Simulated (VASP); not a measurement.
# Lattice vibrations of Si2Mo, part 2 of 3

Wanted: whether Si2Mo is dynamically stable, and its vibrational spectrum. The start is a cell from a database of measured crystal structures.

VASP 6.6.1; LDA; plane waves and PAW (Mo_sv, Si).

So far. Step 2 (Relax the host): The run ended after 7 ionic steps, 0.029 eV below its first step, once forces and stress met EDIFFG = -0.02. Step 3 (Tight relaxation): The run ended after 4 ionic steps, 0.000 eV below its first step, once forces and stress met EDIFFG = -0.002.

The database entry behind the starting cell is an old determination (1927), so it need not match the best structure at ambient conditions.

## Step 4: Force constants in the supercell

System of this step: Si2Mo. The cell holds 48 atoms: 16 Mo and 32 Si. Its edges and angles: a = 8.981 Å, b = 8.981 Å, c = 17.963 Å, α = 138.6°, β = 138.6°, γ = 60.0°. It derives from Si2Mo.

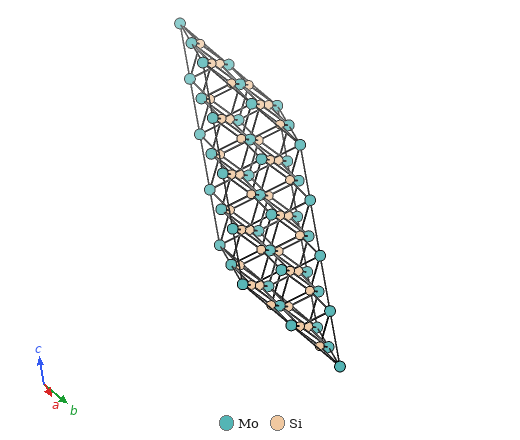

The cell of this step (molybdenum teal, silicon light orange). Some periodic images of atoms are drawn too.

Each independent atom is moved by 0.015 Å both ways; the forces give the force constants out to half the supercell.

File INCAR:

```
SYSTEM = Si2Mo
PREC = Accurate
ENCUT = 350
EDIFF = 1E-07
NELM = 120
ISMEAR = 1
SIGMA = 0.2
LREAL = Auto
ALGO = Fast
GGA = CA
NBANDS = 212
LASPH = .TRUE.
LWAVE = .FALSE.
LCHARG = .FALSE.
KPAR = 4
IBRION = 6
NSW = 1
NFREE = 2
POTIM = 0.015
ISIF = 0
ADDGRID = .TRUE.
```

File POSCAR:

```
Si2Mo
1.0
   -3.1744318688      3.1744318688      7.7789993298
    3.1744318688     -3.1744318688      7.7789993298
    6.3488637376      6.3488637376    -15.5579986596
Mo Si
16 32
Direct
    0.0000000000      0.0000000000      0.0000000000
    0.0000000000      0.0000000000      0.2500000000
    0.0000000000      0.0000000000      0.5000000000
    0.0000000000      0.0000000000      0.7500000000
    0.0000000000      0.5000000000      0.0000000000
    0.0000000000      0.5000000000      0.2500000000
    0.0000000000      0.5000000000      0.5000000000
    0.0000000000      0.5000000000      0.7500000000
    0.5000000000      0.0000000000      0.0000000000
    0.5000000000      0.0000000000      0.2500000000
    0.5000000000      0.0000000000      0.5000000000
    0.5000000000      0.0000000000      0.7500000000
    0.5000000000      0.5000000000      0.0000000000
    0.5000000000      0.5000000000      0.2500000000
    0.5000000000      0.5000000000      0.5000000000
    0.5000000000      0.5000000000      0.7500000000
    0.3324130260      0.3324130260      0.0000000000
    0.3324130260      0.3324130260      0.2500000000
    0.3324130260      0.3324130260      0.5000000000
    0.3324130260      0.3324130260      0.7500000000
    0.3324130260      0.8324130260      0.0000000000
    0.3324130260      0.8324130260      0.2500000000
    0.3324130260      0.8324130260      0.5000000000
    0.3324130260      0.8324130260      0.7500000000
    0.8324130260      0.3324130260      0.0000000000
    0.8324130260      0.3324130260      0.2500000000
    0.8324130260      0.3324130260      0.5000000000
    0.8324130260      0.3324130260      0.7500000000
    0.8324130260      0.8324130260      0.0000000000
    0.8324130260      0.8324130260      0.2500000000
    0.8324130260      0.8324130260      0.5000000000
    0.8324130260      0.8324130260      0.7500000000
    0.1675869740      0.1675869740      0.0000000000
    0.1675869740      0.1675869740      0.2500000000
    0.1675869740      0.1675869740      0.5000000000
    0.1675869740      0.1675869740      0.7500000000
    0.1675869740      0.6675869740      0.0000000000
    0.1675869740      0.6675869740      0.2500000000
    0.1675869740      0.6675869740      0.5000000000
    0.1675869740      0.6675869740      0.7500000000
    0.6675869740      0.1675869740      0.0000000000
    0.6675869740      0.1675869740      0.2500000000
    0.6675869740      0.1675869740      0.5000000000
    0.6675869740      0.1675869740      0.7500000000
    0.6675869740      0.6675869740      0.0000000000
    0.6675869740      0.6675869740      0.2500000000
    0.6675869740      0.6675869740      0.5000000000
    0.6675869740      0.6675869740      0.7500000000
```

File KPOINTS:

```
Automatic mesh
0
Gamma
5 5 5
0 0 0
```

The projector-augmented-wave data sets are Mo_sv and Si (LDA family, release 64).

Command:

```bash
$ mpirun -np 4 vasp_std
```

What it wrote:

```text
[banner, memory and clock lines left out]
running    4 mpi-ranks, on    1 nodes
 distrk:  each k-point on    1 cores,    4 groups
 distr:  one band on    1 cores,    1 groups

 POSCAR found type information on POSCAR MoSi
 POSCAR found :  2 types and      48 ions
 LDA part: xc-table for (Slater(with rela. corr.)+CA(PZ))
 , standard interpolation
 POSCAR, INCAR and KPOINTS ok, starting setup
 FFT: planning ... GRIDC
 FFT: planning ... GRID_SOFT
 FFT: planning ... GRID
 WAVECAR not read
 entering main loop
       N       E                     dE             d eps       ncg     rms          rms(c)
DAV:   1     0.262606337521E+04    0.26261E+04   -0.15344E+05 12864   0.118E+03
DAV:   2    -0.260151520927E+03   -0.28862E+04   -0.27953E+04 13260   0.382E+02
DAV:   3    -0.423573248062E+03   -0.16342E+03   -0.15964E+03 14064   0.798E+01
DAV:   4    -0.427485060395E+03   -0.39118E+01   -0.38750E+01 13448   0.116E+01
DAV:   5    -0.427577912997E+03   -0.92853E-01   -0.92386E-01 13608   0.171E+00    0.939E+01
RMM:   6    -0.413633069901E+03    0.13945E+02   -0.81947E+01 11514   0.182E+01    0.210E+01
RMM:   7    -0.413415711161E+03    0.21736E+00   -0.11987E+01 12167   0.504E+00    0.131E+01
RMM:   8    -0.413120870434E+03    0.29484E+00   -0.25262E+00 11480   0.256E+00    0.231E+00
RMM:   9    -0.412999514925E+03    0.12136E+00   -0.83864E-01 11521   0.167E+00    0.105E+00
RMM:  10    -0.413020657224E+03   -0.21142E-01   -0.25220E-01 12225   0.632E-01    0.871E-01
RMM:  11    -0.413006414247E+03    0.14243E-01   -0.51408E-02 11484   0.410E-01    0.396E-01
RMM:  12    -0.413007100351E+03   -0.68610E-03   -0.88510E-03 12158   0.147E-01    0.105E-01
RMM:  13    -0.413007222236E+03   -0.12189E-03   -0.16921E-03 12422   0.622E-02    0.541E-02
RMM:  14    -0.413007190468E+03    0.31769E-04   -0.32073E-04 12069   0.271E-02    0.177E-02
RMM:  15    -0.413007194829E+03   -0.43611E-05   -0.11161E-04 12334   0.142E-02    0.161E-02
RMM:  16    -0.413007195671E+03   -0.84194E-06   -0.17506E-05 12111   0.705E-03    0.353E-03
RMM:  17    -0.413007196213E+03   -0.54280E-06   -0.63781E-06 12524   0.340E-03    0.503E-03
RMM:  18    -0.413007196202E+03    0.11263E-07   -0.89382E-07  9274   0.177E-03
   1 F= -.41300720E+03 E0= -.41300576E+03  d E =-.431848E-02
 Found     4 degrees of freedom:
 Finite differences POTIM= 0.01500 DOF=   4
 bond charge predicted
       N       E                     dE             d eps       ncg     rms          rms(c)
DAV:   1    -0.412996843066E+03    0.10353E-01   -0.17849E+00 17976   0.459E+00    0.232E-01
RMM:   2    -0.413004521575E+03   -0.76785E-02   -0.82029E-02 16543   0.656E-01    0.104E-01
RMM:   3    -0.413004764659E+03   -0.24308E-03   -0.61921E-03 17102   0.176E-01    0.498E-02
RMM:   4    -0.413004858688E+03   -0.94029E-04   -0.12647E-03 18972   0.682E-02    0.387E-02
RMM:   5    -0.413004867059E+03   -0.83710E-05   -0.20905E-04 18237   0.298E-02    0.176E-02
RMM:   6    -0.413004869542E+03   -0.24830E-05   -0.44876E-05 18827   0.135E-02    0.409E-03
RMM:   7    -0.413004870069E+03   -0.52717E-06   -0.77862E-06 18170   0.579E-03    0.216E-03
RMM:   8    -0.413004870170E+03   -0.10020E-06   -0.16844E-06 16949   0.266E-03    0.128E-03
RMM:   9    -0.413004870187E+03   -0.17542E-07   -0.30200E-07 10931   0.117E-03
   2 F= -.41300487E+03 E0= -.41300343E+03  d E =-.430892E-02
[...]
3 F= -.41300487E+03 E0= -.41300343E+03  d E =-.430892E-02
[...]
4 F= -.41300497E+03 E0= -.41300353E+03  d E =-.432458E-02
[...]
5 F= -.41300497E+03 E0= -.41300353E+03  d E =-.432457E-02
[...]
6 F= -.41300603E+03 E0= -.41300460E+03  d E =-.431878E-02
[...]
7 F= -.41300603E+03 E0= -.41300460E+03  d E =-.431880E-02
[...]
8 F= -.41300579E+03 E0= -.41300437E+03  d E =-.425386E-02
 Finite differences progress:
  Degree of freedom:   4/  4
  Displacement:        1/  2
  Total:               7/  8
 bond charge predicted
       N       E                     dE             d eps       ncg     rms          rms(c)
DAV:   1    -0.413005310189E+03    0.47754E-03   -0.25404E-01 11596   0.801E-01    0.299E-01
RMM:   2    -0.413005634775E+03   -0.32459E-03   -0.80699E-03 11448   0.177E-01    0.167E-01
RMM:   3    -0.413005628030E+03    0.67456E-05   -0.11414E-03 11715   0.682E-02    0.540E-02
RMM:   4    -0.413005612829E+03    0.15201E-04   -0.29510E-04 11898   0.343E-02    0.506E-02
RMM:   5    -0.413005611350E+03    0.14793E-05   -0.66952E-05 12249   0.152E-02    0.129E-02
RMM:   6    -0.413005612235E+03   -0.88521E-06   -0.17648E-05 13172   0.626E-03    0.755E-03
RMM:   7    -0.413005612276E+03   -0.41306E-07   -0.27838E-06 11299   0.300E-03    0.339E-03
RMM:   8    -0.413005612303E+03   -0.26856E-07   -0.63486E-07  9911   0.133E-03
   9 F= -.41300561E+03 E0= -.41300415E+03  d E =-.437934E-02
 Finite differences progress:
  Degree of freedom:   4/  4
  Displacement:        2/  2
  Total:               8/  8
```

Elapsed: 2.5 h, on 4 MPI ranks of Intel Xeon 6975P-C (Granite Rapids), shared host; peak memory 19 GiB.

(Part 2 of 3 ends here.)

[Lines on the potential files, build, host, timing and source positions are cut from VASP's logs without a mark.]

[Logs are printed without paths, hosts, clocks, repeated set-up lines and the standing remarks that a program may print on its own settings, such as how far it seeks lower states.]

[Hosts, paths, dates, database ids (printed as entryN), source tags and the programs' standing remarks are cut or masked in the printed files.]

[Runs that stopped without an error message from VASP are left out.]
